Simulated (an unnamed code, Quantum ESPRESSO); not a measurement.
## HBr (Cmc2_1): Raman and infrared activity

Aim: Raman and infrared lines of HBr (Cmc2_1).

Program: Quantum ESPRESSO 8.0 development, patched. Level of theory: DFT LDA, scalar-relativistic, plane waves, PseudoDojo norm-conserving pseudopotentials. Results are calculated unless marked as measured.

### 1. Starting point

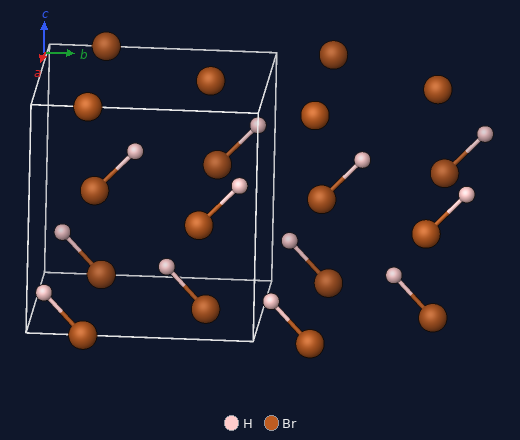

Start, viewed slightly off an axis; hydrogen pink, bromine orange. 1×2×1 cells are drawn. This picture shows the conventional cell, with its axes. Bonds to atoms that aren't drawn are left out. Some periodic images of atoms are drawn too.

Structure file:

```cif
data_structure
_symmetry_space_group_name_H-M 'Cmc2_1'
_symmetry_Int_Tables_number 36
_cell_length_a 6.1200
_cell_length_b 5.4400
_cell_length_c 5.6140
_cell_angle_alpha 90.000
_cell_angle_beta 90.000
_cell_angle_gamma 90.000
_cell_volume 186.91
loop_
_atom_site_label
_atom_site_type_symbol
_atom_site_symmetry_multiplicity
_atom_site_Wyckoff_symbol
_atom_site_fract_x
_atom_site_fract_y
_atom_site_fract_z
_atom_site_occupancy
H1 H 4 a 0.50000 0.57500 0.17900 1
Br1 Br 4 a 0.50000 0.75000 0.00000 1
```

### 2. A first look

Before anything dear is run, a loose run with smearing shows whether this is a metal and how far the cell is from rest.

Contents of probe.in:

```
&control
   calculation = 'scf'
   prefix = 'x'
   outdir = './tmp'
   pseudo_dir = './pseudo'
   tprnfor = .true.
   tstress = .true.
   verbosity = 'high'
/
&system
   ibrav = 0
   nat = 4
   ntyp = 2
   ecutwfc = 62.0
   occupations = 'smearing'
   smearing = 'gaussian'
   degauss = 0.01
/
&electrons
   conv_thr = 1.0d-07
   mixing_beta = 0.7
   electron_maxstep = 100
/
ATOMIC_SPECIES
 H       1.0080  H.upf
 Br     79.9040  Br.upf
CELL_PARAMETERS angstrom
     3.060000000   -2.720000000    0.000000000
     3.060000000    2.720000000    0.000000000
     0.000000000    0.000000000    5.614000000
ATOMIC_POSITIONS crystal
 H      0.075000000   0.925000000   0.821000000
 H      0.925000000   0.075000000   0.321000000
 Br     0.250000000   0.750000000   0.000000000
 Br     0.750000000   0.250000000   0.500000000
K_POINTS automatic
 4 4 4 0 0 0
```

Run with:

```sh
OMP_NUM_THREADS=1 mpirun -n 8 pw.x -nk 8 -in probe.in > probe.out
```

Output:

```text
[banners, grids, parts of the stress and lines that vanish by symmetry left out]
Program PWSCF v.8.0dev
     Message from routine setup:
     using ibrav=0 with symmetry is DISCOURAGED, use correct ibrav instead
[...]
kinetic-energy cutoff     =      62.0000  Ry
     charge density cutoff     =     248.0000  Ry
     scf convergence threshold =      1.0E-07
[...]
Exchange-correlation= SLA-PW-NOGX-NOGC
                           (   1   4   0   0   0   0   0)
[...]
4 Sym. Ops. (no inversion) found ( 2 have fractional translation)
[...]
(     0          1          0      )
                  (     0          0          1      )
[...]
( -0.0000000  1.0000000  0.0000000 )
                  (  0.0000000  0.0000000  1.0000000 )
[...]
(     0         -1          0      )       (  0.0000000 )
[...]
(     0          0          1      )
[...]
(  0.0000000  1.0000000  0.0000000 )
                  (  0.0000000  0.0000000  1.0000000 )
[...]
number of k points=    21  Gaussian smearing, width (Ry)=  0.0100
[...]
End of self-consistent calculation
[...]
the Fermi energy is     0.0293 ev
!    total energy              =     -65.47278556 Ry
[...]
convergence has been achieved in   6 iterations
[...]
atom    1 type  1   force =     0.00000000    0.04928894   -0.05132253
     atom    2 type  1   force =    -0.00000000   -0.04928894   -0.05132253
     atom    3 type  2   force =    -0.00000000   -0.04540716    0.05132253
     atom    4 type  2   force =     0.00000000    0.04540716    0.05132253
[...]
Total force =     0.139708     Total SCF correction =     0.000171
[...]
total   stress  (Ry/bohr**3)                   (kbar)     P=       15.90
[...]
XML data file, charge density, pseudopotentials, collected wavefunctions

   JOB DONE.
```

Elapsed: 2.9 s, on 8 MPI ranks of Arm Neoverse V2, shared host.

This step gave:

* volume per atom: 23.36 Å³
* pressure: 1.590 GPa
* gap on the k-mesh: 4.343 eV

A gap of 4.3 eV opens on this mesh, so the crystal is taken as an insulator; the start stands at 1.6 GPa.

### 3. Relaxation

Frequencies change by per cents with a per cent of volume, so the structure is first brought to rest at this level of theory.

Contents of relax.in:

```
&control
   calculation = 'vc-relax'
   prefix = 'x'
   outdir = './tmp'
   pseudo_dir = './pseudo'
   tprnfor = .true.
   tstress = .true.
   forc_conv_thr = 2.0d-05
   etot_conv_thr = 1.0d-07
   nstep = 40
/
&system
   ibrav = 0
   nat = 4
   ntyp = 2
   ecutwfc = 62.0
   occupations = 'fixed'
   nbnd = 10
/
&electrons
   conv_thr = 1.0d-11
   mixing_beta = 0.7
   electron_maxstep = 100
/
&ions
/
&cell
   press_conv_thr = 0.2
/
ATOMIC_SPECIES
 H       1.0080  H.upf
 Br     79.9040  Br.upf
CELL_PARAMETERS angstrom
     3.060000000   -2.720000000    0.000000000
     3.060000000    2.720000000    0.000000000
     0.000000000    0.000000000    5.614000000
ATOMIC_POSITIONS crystal
 H      0.075000000   0.925000000   0.821000000
 H      0.925000000   0.075000000   0.321000000
 Br     0.250000000   0.750000000   0.000000000
 Br     0.750000000   0.250000000   0.500000000
K_POINTS automatic
 6 6 4 0 0 0
```

Run with:

```sh
OMP_NUM_THREADS=1 mpirun -n 8 pw.x -nk 8 -in relax.in > relax.out
```

Output:

```text
[banners, grids, parts of the stress and lines that vanish by symmetry left out]
[banner, memory and clock lines left out]
Program PWSCF v.8.0dev

[...]
kinetic-energy cutoff     =      62.0000  Ry
     charge density cutoff     =     248.0000  Ry
     scf convergence threshold =      1.0E-11
[...]
energy convergence thresh.=      1.0E-07
     force convergence thresh. =      2.0E-05
     press convergence thresh. =      2.0E-01
     Exchange-correlation= SLA-PW-NOGX-NOGC
                           (   1   4   0   0   0   0   0)
[...]
4 Sym. Ops. (no inversion) found ( 2 have fractional translation)
[...]
number of k points=    39
[...]
End of self-consistent calculation
[...]
highest occupied, lowest unoccupied level (ev):    -0.7817    3.5620
!    total energy              =     -65.47287383 Ry
[...]
convergence has been achieved in   9 iterations
[...]
atom    1 type  1   force =     0.00000000    0.04929762   -0.05135221
     atom    2 type  1   force =    -0.00000000   -0.04929762   -0.05135221
     atom    3 type  2   force =    -0.00000000   -0.04542374    0.05135221
     atom    4 type  2   force =    -0.00000000    0.04542374    0.05135221
     Total force =     0.139769     Total SCF correction =     0.000004
[...]
total   stress  (Ry/bohr**3)                   (kbar)     P=       15.84
[...]
number of bfgs steps    =   0
[...]
CELL_PARAMETERS (angstrom)
[...]
ATOMIC_POSITIONS (crystal)
H                0.0702045629        0.9297954371        0.8161595262
H                0.9297954371        0.0702045629        0.3161595262
Br               0.2544186044        0.7455813956        0.0048404738
Br               0.7455813956        0.2544186044        0.5048404738
[...]
New effective cutoffs (rho, wfc):  248.02   62.12
[...]
End of self-consistent calculation
[...]
highest occupied, lowest unoccupied level (ev):    -0.7858    3.2471
!    total energy              =     -65.48171995 Ry
[...]
convergence has been achieved in   9 iterations
[...]
atom    1 type  1   force =    -0.00000000    0.00078563    0.00025884
     atom    2 type  1   force =     0.00000000   -0.00078563    0.00025884
     atom    3 type  2   force =     0.00000000    0.00765793   -0.00025884
     atom    4 type  2   force =     0.00000000   -0.00765793   -0.00025884
     Total force =     0.010899     Total SCF correction =     0.000003
[...]
total   stress  (Ry/bohr**3)                   (kbar)     P=      -16.93
[...]
number of bfgs steps    =   1
[...]
CELL_PARAMETERS (angstrom)
[...]
ATOMIC_POSITIONS (crystal)
[...]
New effective cutoffs (rho, wfc):  248.88   62.30
[...]
End of self-consistent calculation
[...]
highest occupied, lowest unoccupied level (ev):    -0.7307    3.3281
!    total energy              =     -65.48240388 Ry
[...]
convergence has been achieved in   6 iterations
[...]
atom    1 type  1   force =     0.00000000    0.00360084   -0.00270089
     atom    2 type  1   force =    -0.00000000   -0.00360084   -0.00270089
     atom    3 type  2   force =    -0.00000000    0.00446391    0.00270089
     atom    4 type  2   force =     0.00000000   -0.00446391    0.00270089
     Total force =     0.009745     Total SCF correction =     0.000002
[...]
total   stress  (Ry/bohr**3)                   (kbar)     P=      -14.78
[...]
Total force =     0.000095     Total SCF correction =     0.000000
[...]
total   stress  (Ry/bohr**3)                   (kbar)     P=       -0.04
[...]
number of bfgs steps    =  28
[...]
highest occupied, lowest unoccupied level (ev):     1.1255    5.4328
!    total energy              =     -65.49548544 Ry
[...]
convergence has been achieved in   5 iterations
[...]
Total force =     0.000071     Total SCF correction =     0.000000
[...]
total   stress  (Ry/bohr**3)                   (kbar)     P=       -0.02
[...]
number of bfgs steps    =  29
[...]
highest occupied, lowest unoccupied level (ev):     1.1290    5.4342
!    total energy              =     -65.49548563 Ry
[...]
convergence has been achieved in   6 iterations
[...]
Total force =     0.000057     Total SCF correction =     0.000000
[...]
total   stress  (Ry/bohr**3)                   (kbar)     P=       -0.00
[...]
number of bfgs steps    =  30
[...]
New effective cutoffs (rho, wfc):  307.44   77.18
[...]
highest occupied, lowest unoccupied level (ev):     1.1330    5.4360
!    total energy              =     -65.49548583 Ry
[...]
convergence has been achieved in   6 iterations
[...]
Total force =     0.000047     Total SCF correction =     0.000000
[...]
total   stress  (Ry/bohr**3)                   (kbar)     P=        0.01
[...]
number of bfgs steps    =  31
[...]
CELL_PARAMETERS (angstrom)
[...]
ATOMIC_POSITIONS (crystal)
[...]
New effective cutoffs (rho, wfc):  307.26   77.13
[...]
End of self-consistent calculation
[...]
highest occupied, lowest unoccupied level (ev):     1.1350    5.4374
!    total energy              =     -65.49548591 Ry
[...]
convergence has been achieved in   6 iterations
[...]
atom    1 type  1   force =    -0.00000000   -0.00000396   -0.00000768
     atom    2 type  1   force =     0.00000000    0.00000396   -0.00000768
     atom    3 type  2   force =    -0.00000000    0.00001926    0.00000768
     atom    4 type  2   force =    -0.00000000   -0.00001926    0.00000768
     Total force =     0.000032     Total SCF correction =     0.000000
[...]
total   stress  (Ry/bohr**3)                   (kbar)     P=        0.01
[...]
bfgs converged in  33 scf cycles and  32 bfgs steps
[...]
End of BFGS Geometry Optimization
     Final enthalpy           =     -65.4954859058 Ry
     File ./tmp/x.bfgs deleted, as requested
[...]
CELL_PARAMETERS (angstrom)
[...]
ATOMIC_POSITIONS (crystal)
[...]
Br               0.2486966380        0.7513033620        0.0178123318
Br               0.7513033620        0.2486966380        0.5178123318
[...]
Final scf calculation at the relaxed structure.
[...]
kinetic-energy cutoff     =      62.0000  Ry
     charge density cutoff     =     248.0000  Ry
     scf convergence threshold =      1.6E-13
[...]
press convergence thresh. =      2.0E-01
     Exchange-correlation= SLA-PW-NOGX-NOGC
                           (   1   4   0   0   0   0   0)
[...]
4 Sym. Ops. (no inversion) found ( 2 have fractional translation)
[...]
number of k points=    39
[...]
End of self-consistent calculation
[...]
highest occupied, lowest unoccupied level (ev):     1.1350    5.4378
!    total energy              =     -65.49532231 Ry
[...]
convergence has been achieved in  10 iterations
[...]
atom    1 type  1   force =    -0.00000000    0.00001848   -0.00003031
     atom    2 type  1   force =    -0.00000000   -0.00001848   -0.00003031
     atom    3 type  2   force =    -0.00000000   -0.00000596    0.00003031
     atom    4 type  2   force =     0.00000000    0.00000596    0.00003031
     Total force =     0.000067     Total SCF correction =     0.000000
[...]
total   stress  (Ry/bohr**3)                   (kbar)     P=       -0.24
[...]
XML data file, charge density, pseudopotentials, collected wavefunctions
```

Elapsed: 88 s, on 8 MPI ranks; 12 min of CPU time.

Step by step (22 of 34):

```tsv
step	energy less that of the first step (eV)	largest force (eV/Å)	volume (Å³)
1	0.0000	1.8302	93.45
3	-0.1297	0.1341	93.47
4	-0.1428	0.1876	92.36
6	-0.1895	0.3195	88.23
7	-0.2260	0.3941	84.61
9	-0.2790	0.5527	74.50
10	-0.2875	0.3797	75.03
12	-0.2988	0.0884	74.17
14	-0.3002	0.0662	73.52
15	-0.3011	0.0817	73.28
17	-0.3045	0.1115	73.13
18	-0.3062	0.0961	73.50
20	-0.3075	0.0099	74.50
21	-0.3075	0.0091	74.53
23	-0.3075	0.0081	74.59
25	-0.3076	0.0047	74.68
26	-0.3076	0.0024	74.68
28	-0.3076	0.0015	74.66
29	-0.3076	0.0012	74.64
31	-0.3076	0.0009	74.60
32	-0.3077	0.0008	74.58
34	-0.3054	0.0009	74.58
```

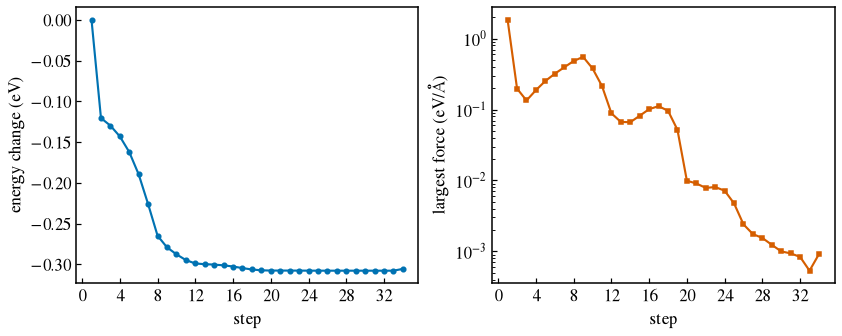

Energy and largest force along the relaxation.

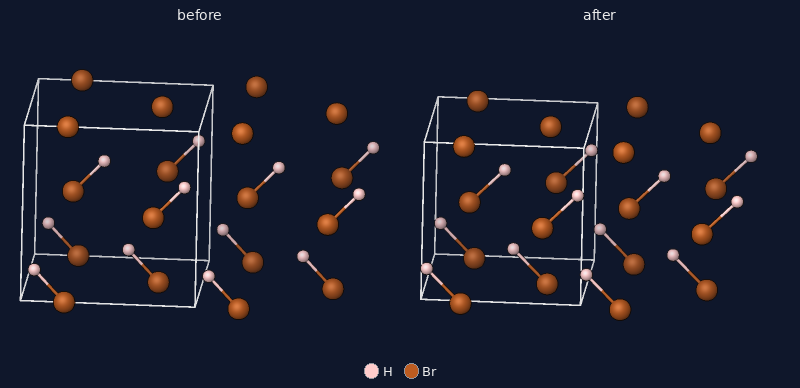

The structure before and after the relaxation, drawn at the same scale. Bonds to atoms that aren't drawn are left out.

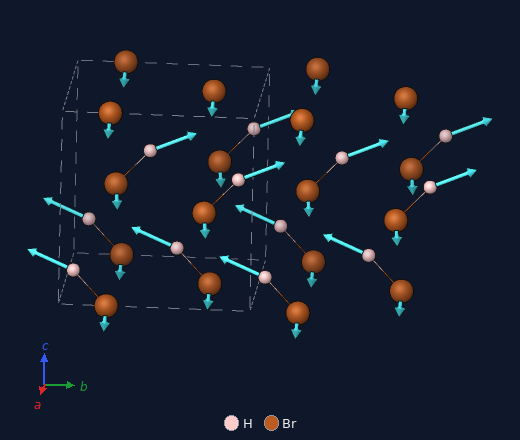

Displacements in the relaxation, exaggerated, measured against the changing cell; the longest in the cell stands for 0.23 Å. Bonds to atoms that aren't drawn are left out. 1×2×1 conventional cells are drawn. Some periodic images of atoms are drawn too.

```tsv
conventional cell, symmetrised	before	after	change
a (Å)	6.120	5.957	-2.7 %
b (Å)	5.440	4.976	-8.5 %
c (Å)	5.614	5.032	-10.4 %
volume (Å³/atom)	23.36	18.64	-20.2 %
```

The atoms that moved most (Å, as changes of fractional coordinates times the final cell):

```tsv
atom	dx	dy	dz	length
H1	0.000	0.210	-0.090	0.229
H2	0.000	-0.210	-0.090	0.229
Br4	0.000	-0.006	0.090	0.090
Br3	0.000	0.006	0.090	0.090
```

The last row of the table of steps is pw.x's closing run on a basis chosen anew for the final cell, so its energy can jump.

This step gave:

* volume per atom: 18.64 Å³
* pressure: -0.02400 GPa
* gap on the k-mesh: 4.303 eV

The volume changes by -20.2 % from the cell with which this run began.

### 4. Ground state

The response is built on this ground state, so it is converged far tighter than an energy would need. With a gap, occupations are fixed, which also allows the response to an electric field.

Contents of scf.in:

```
&control
   calculation = 'scf'
   prefix = 'x'
   outdir = './tmp'
   pseudo_dir = './pseudo'
   tprnfor = .true.
   tstress = .true.
/
&system
   ibrav = 0
   nat = 4
   ntyp = 2
   ecutwfc = 62.0
   occupations = 'fixed'
   nbnd = 10
/
&electrons
   conv_thr = 1.0d-12
   mixing_beta = 0.7
   electron_maxstep = 100
/
ATOMIC_SPECIES
 H       1.0080  H.upf
 Br     79.9040  Br.upf
CELL_PARAMETERS angstrom
     2.978336525   -2.488008365    0.000000000
     2.978336525    2.488008365    0.000000000
     0.000000000    0.000000000    5.032102757
ATOMIC_POSITIONS crystal
 H      0.032710741   0.967289259   0.803187668
 H      0.967289259   0.032710741   0.303187668
 Br     0.248696638   0.751303362   0.017812332
 Br     0.751303362   0.248696638   0.517812332
K_POINTS automatic
 6 6 4 0 0 0
```

Run with:

```sh
OMP_NUM_THREADS=1 mpirun -n 8 pw.x -nk 8 -in scf.in > scf.out
```

Output:

```text
[banners, grids, parts of the stress and lines that vanish by symmetry left out]
[banner, memory and clock lines left out]
Program PWSCF v.8.0dev

[...]
kinetic-energy cutoff     =      62.0000  Ry
     charge density cutoff     =     248.0000  Ry
     scf convergence threshold =      1.0E-12
[...]
Exchange-correlation= SLA-PW-NOGX-NOGC
                           (   1   4   0   0   0   0   0)
[...]
4 Sym. Ops. (no inversion) found ( 2 have fractional translation)
[...]
number of k points=    39
[...]
End of self-consistent calculation
[...]
highest occupied, lowest unoccupied level (ev):     1.1350    5.4378
!    total energy              =     -65.49532231 Ry
[...]
convergence has been achieved in   9 iterations
[...]
atom    1 type  1   force =     0.00000000    0.00001846   -0.00003022
     atom    2 type  1   force =    -0.00000000   -0.00001846   -0.00003022
     atom    3 type  2   force =     0.00000000   -0.00000603    0.00003022
     atom    4 type  2   force =    -0.00000000    0.00000603    0.00003022
     Total force =     0.000066     Total SCF correction =     0.000001
[...]
total   stress  (Ry/bohr**3)                   (kbar)     P=       -0.24
[...]
XML data file, charge density, pseudopotentials, collected wavefunctions
```

Wall time 3.7 s (8 MPI ranks); 28 s of CPU time.

Numbers from this step:

```
pressure : -0.02433 GPa
```

The cell stands at -0.024 GPa, close enough for phonons.

[end of part 1 of 3]

[Host names and launcher messages were left out of these logs when they were recorded.]

[Logs are printed without paths, hosts, clocks, repeated set-up lines and the standing remarks that a program may print on its own settings, such as how far it seeks lower states.]

[Hosts, paths, dates, database ids (printed as entryN), source tags and the programs' standing remarks are cut or masked in the printed files.]
